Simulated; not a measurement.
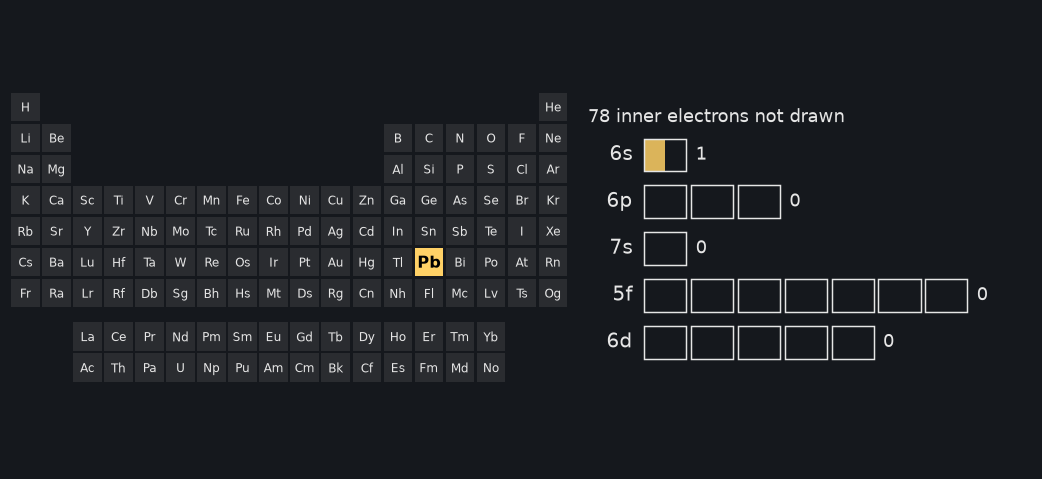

**Figure 1.** Left, the place of lead in the periodic table; right, the outer shells as the input fills them: a box for each of the 2l + 1 orbitals, shaded by the share of the shell that is filled, with the electron count at the right.

**Atomic calculation, with input and output: Pb³⁺**

- system: the Pb³⁺ ion in the configuration [Xe] 4f14 5d10 6s1.
- method: Dirac Kohn-Sham, PBE, spin-unpolarised, spherical densities, point nucleus (the in-house radial solver)

**The input**
```
Z 82
configuration [Xe] 4f14 5d10 6s1 6p0 7s0 5f0 6d0
relativity Dirac
functional pbe,pbe
spin unpolarised
j_filling energy
nucleus point
c 137.035999084
```

Energies in input and log are in hartree, lengths in bohr.

Hardware: 1 thread of AMD EPYC, 163 GiB of memory available, shared host.

The run was one of a batch that the task file lists, launched with:
```bash
python <driver script> task.json out
```

**Output**
```
1s1/2   1   2.0000       -3234.32830622
2s1/2   1   2.0000        -578.84189719
2p1/2   1   2.0000        -555.83825984
2p3/2   1   4.0000        -475.35796299
3s1/2   1   2.0000        -139.73557192
3p1/2   1   2.0000        -129.37302486
3p3/2   1   4.0000        -111.41601216
3d3/2   1   4.0000         -94.41980084
3d5/2   1   6.0000         -90.59963675
4s1/2   1   2.0000         -32.45244220
4p1/2   1   2.0000         -27.96999861
4p3/2   1   4.0000         -23.57442859
4d3/2   1   4.0000         -16.28375645
4d5/2   1   6.0000         -15.46356412
4f5/2   1   6.0000          -6.02706453
4f7/2   1   8.0000          -5.84215025
5s1/2   1   2.0000          -6.33575714
5p1/2   1   2.0000          -4.80782463
5p3/2   1   4.0000          -3.98607953
5d3/2   1   4.0000          -1.87455494
5d5/2   1   6.0000          -1.77662871
6s1/2   1   1.0000          -1.37694797
6p1/2   1   0.0000          -1.03356405
6p3/2   1   0.0000          -0.93222998
7s1/2   1   0.0000          -0.55179598
5f5/2   1   0.0000          -0.38351216
5f7/2   1   0.0000          -0.38250122
6d3/2   1   0.0000          -0.54234465
6d5/2   1   0.0000          -0.53175738
Etot -20926.62714341718
Ekin 24369.069028682938
Encl -52894.81280073522
Eh 7988.564187899674
Exc -389.4475592645699
err 1.491659868155547e-08
it 14
```

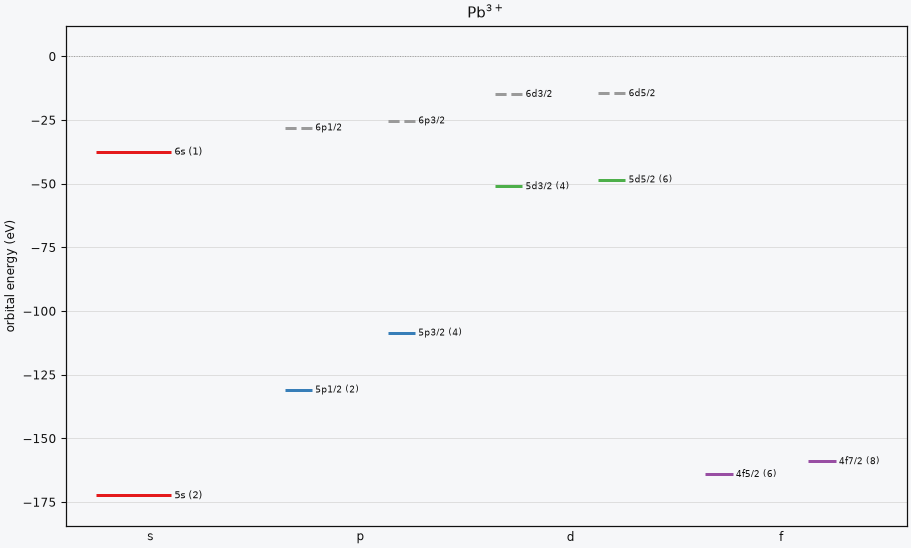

**Figure 2.** The outer levels are drawn by angular momentum (occupations in brackets, the lower j at the left of each column, empty levels dashed). The highest occupied level is 6s at −37.5 eV. The highest 3 occupied levels, from the top down, are 6s (−37.5 eV), 5d5/2 (−48.3 eV), 5d3/2 (−51.0 eV). The lowest empty level drawn is 6p1/2 at −28.1 eV. Spin-orbit splittings: 6d 0.288 eV, 6p 2.76 eV, 5d 2.66 eV, 5p 22.4 eV. The measured ionisation energy (NIST) is 42.3 eV; minus the highest level, 37.5 eV, lies 11 % below it, as is usual for a semilocal functional, whose potential decays too fast.

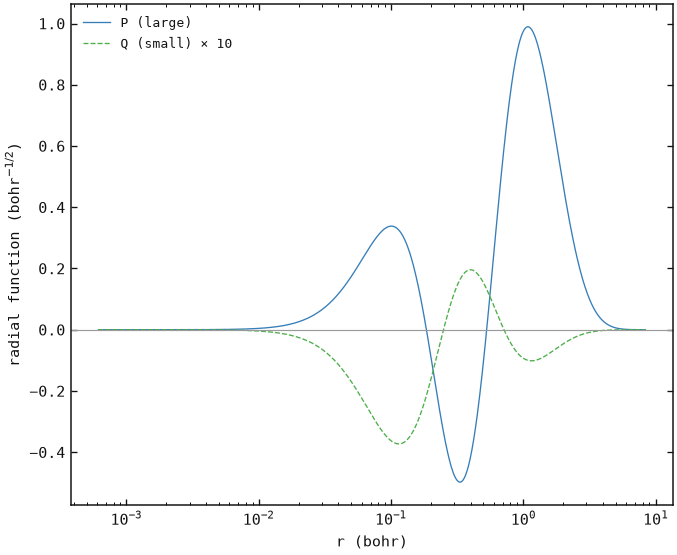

**Figure 3.** The large and small radial components of the 5d5/2 spinor. The spinor has κ = −3: the large component has l = 2 and 2 radial nodes (r = 0.185 and 0.529 bohr), the small one has l = 3. The small component carries 0.031 % of the norm; ⟨r⟩ = 1.29 bohr and the eigenvalue is −48.3 eV.

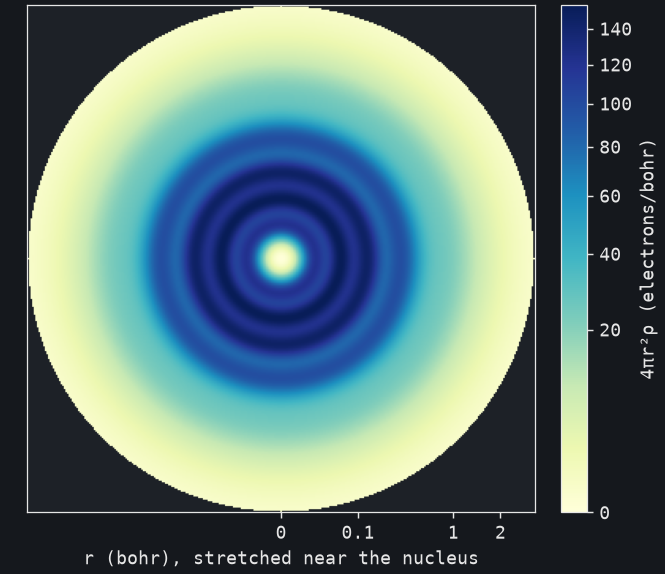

**Figure 4.** The radial density 4πr²ρ as a disc about the nucleus, with the radius drawn as r to the power 0.35. There are 4 maxima, at r = 0.0108, 0.0496, 0.137 and 0.352 bohr, parted by minima at 0.0213, 0.0883 and 0.250 bohr, inside which lie 2.0, 11.1 and 30.0 electrons. The configuration has 6 principal shells, so not every shell has a maximum of its own.

**Summary**

| quantity | value |
| --- | --- |
| outcome | converged |
| total energy | −20926.6271 hartree |
| kinetic energy | 24369.0690 hartree |
| electron–nucleus energy | −52894.8128 hartree |
| Hartree energy | 7988.5642 hartree |
| exchange–correlation energy | −389.447559 hartree |
| radius at density 0.001 e/bohr³ | 3.39 bohr |
| SCF iterations | 14 |

The run behind this took 0.21 s of wall time on one thread of AMD EPYC 7R43. The machine was shared with other jobs.
